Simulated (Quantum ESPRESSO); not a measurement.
# The band structure of TiBr₂

A single layer of TiBr₂ with a hexagonal cell, 3.1 Å from its lowest to its highest nuclei, with a = 3.629 Å in the plane. These bands were calculated in Quantum ESPRESSO with the PBEsol functional and spin–orbit coupling (a plane-wave cutoff of 1143 eV and 12 × 12 × 1 k-points). Zero is the Fermi level.

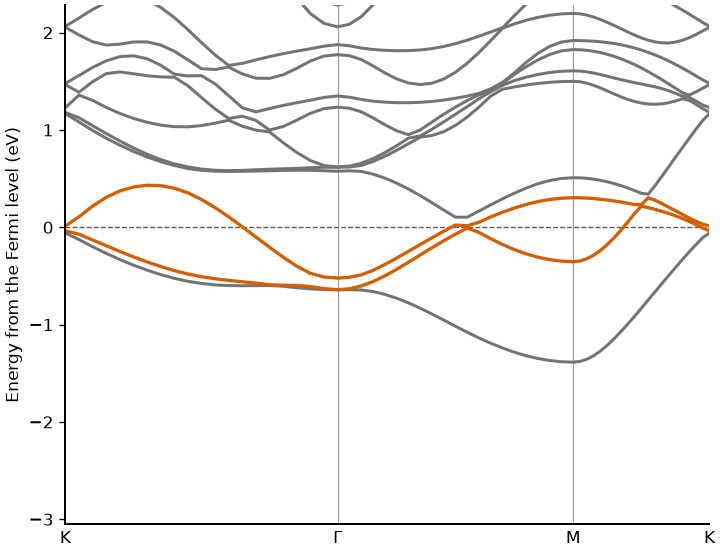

There is no gap: two bands pass through the Fermi level on the path. The lowest of them runs from −0.64 eV at Γ to 0.22 eV between M and K (about 50 % of the way from M). Another, higher up, runs from −0.52 eV at Γ to 0.43 eV between K and Γ (about 30 % of the way from K).

Wall times in the study that this comes from, which may hold more runs than are used here (Quantum ESPRESSO's pw.x, PBEsol, spin-orbit, TiBr2, 3 atoms, cutoff 1142.9 eV), all on 8 MPI ranks of Arm Neoverse V1, shared host:

| run | k-mesh | wall time |
| --- | --- | --- |
| SCF | 12×12×1 | 12 min |
| bands at fixed density | – | 6.1 min |

Each time is that of one step. Some steps read the files of earlier runs, which need not all be listed here.

[This study's Quantum ESPRESSO runs used version 7.5.]
